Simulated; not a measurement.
# Single-point calculation, with input and output: CH$_{3}$AlOS

- system: CH$_{3}$AlOS
- method: RKS wB97M-V/def2-TZVPP

The geometry comes from this level: PBE0-D4/def2-TZVP.

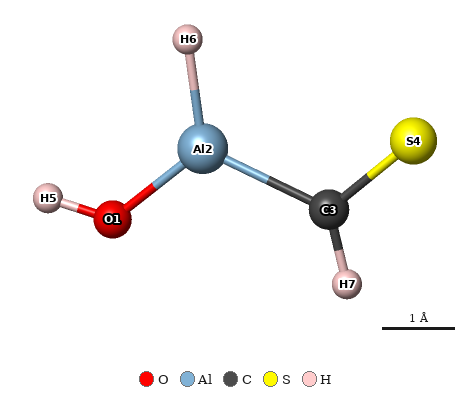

**Figure 1.** The input geometry (ball-and-stick view, seen at an oblique angle; atoms are numbered from 1 in the order of the input). Sticks mark near contacts. Bond lengths as drawn: Al–C 1.96 Å, Al–H 1.58 Å, Al–O 1.69 Å, C–H 1.09 Å, C–S 1.62 Å and H–O 0.96 Å.

**Input**
```yaml
crystal:
  periodic: [false, false, false]
  atoms:
    - {symbol: O, position_ang: [-1.688576, 0.261703, -0.788066]}
    - {symbol: Al, position_ang: [-0.328447, 0.447789, 0.205489]}
    - {symbol: C, position_ang: [1.133306, -0.826043, -0.068963]}
    - {symbol: S, position_ang: [2.411470, -0.643898, 0.908115]}
    - {symbol: H, position_ang: [-2.465113, 0.817495, -0.750187]}
    - {symbol: H, position_ang: [-0.221770, 1.575778, 1.300265]}
    - {symbol: H, position_ang: [1.159130, -1.632824, -0.806653]}
basis:
  gaussian: {orbitals: def2-TZVPP}
hamiltonian: {xc: {name: wB97M-V}}
```

Machine: 2 threads of Arm Neoverse V1, 23 GiB of memory available, shared host.

Run as:
```bash
dft run in.yaml --threads 2 --pin off --events-out ev --progress --plain --max-ram 4352MiB
```

**The program's output**
```
Functional definition: wB97M-V
  name "wB97M-V"
  cite "Mardirossian & Head-Gordon, J. Chem. Phys. 144, 214110 (2016) doi:10.1063/1.4952647"
  cite "Becke, J. Chem. Phys. 107, 8554 (1997) doi:10.1063/1.475007"
  cite "Vydrov & Van Voorhis, J. Chem. Phys. 133, 244103 (2010) doi:10.1063/1.3521275"
  # Of w^i u^j: cxij and so on, Table III.
  parameter omega = 0.3/bohr
  parameter cx = 0.15
  parameter cx01 = 1.007
  parameter cx10 = 0.259
  parameter css00 = 0.443
  parameter css04 = -1.437
  parameter css10 = -4.535
  parameter css20 = -3.390
  parameter css43 = 4.278
  parameter cos00 = 1.000
  parameter cos10 = 1.358
  parameter cos20 = 2.924
  parameter cos21 = -8.812
  parameter cos60 = -1.390
  parameter cos61 = 9.142
  parameter b = 6.0
  parameter c = 0.01
  gx(w, u) = 1 - cx + cx01*u + cx10*w
  gss(w, u) = css00 + css04*u^4 + css10*w + css20*w^2 + css43*w^4*u^3
  gos(w, u) = cos00 + cos10*w + (cos20 + cos21*u)*w^2 + (cos60 + cos61*u)*w^6
  exchange = spin_sum(e_x_unif_sr(omega)*gx(b97_w, b97_u_x)) + cx*exact_x_sr(omega) + exact_x_lr(omega)
  correlation = spin_sum(e_c_pw_mod_same_spin*gss(b97_w, b97_u_same))
      + integral(e_c_pw_mod_opposite_spin*gos(b97_w_opposite, b97_u_opposite)) + vv10(b, c)
1071 factors; their error is unknown
236 factors; integrals over basis functions are off by at most 1.1e-5 eV
mean field evaluation 1: about -20560.0773 eV, gradient 5.6e1 eV
mean field evaluation 2: about -20557.5446 eV, gradient 6.9e1 eV
mean field evaluation 4: about -20565.5705 eV, gradient 1.8e0 eV
mean field evaluation 8: about -20565.5811 eV, gradient 3.7e-2 eV
mean field evaluation 16: about -20565.5903 eV, gradient 2.3e-4 eV
mean field -20565.59027736 eV, -755.7715028353 hartree, gradient 4.2e-5 eV, S^2 0.000000; 0 other end points of the search recorded, 0 dependent functions left out
reference -20565.59032607 eV, -755.7715046254 hartree; 23, 23 occupied and 165, 165 virtual orbitals, 1071 factors
Total energy: -20565.59032607 eV, -755.7715046254 hartree
```

**Key numbers**

```csv
quantity,value
outcome,converged
total energy,−20565.5903 eV
SCF solution under orbital rotations,stable
wall time,9.5 s (CPU time 18 s)
peak memory,0.51 GiB
```
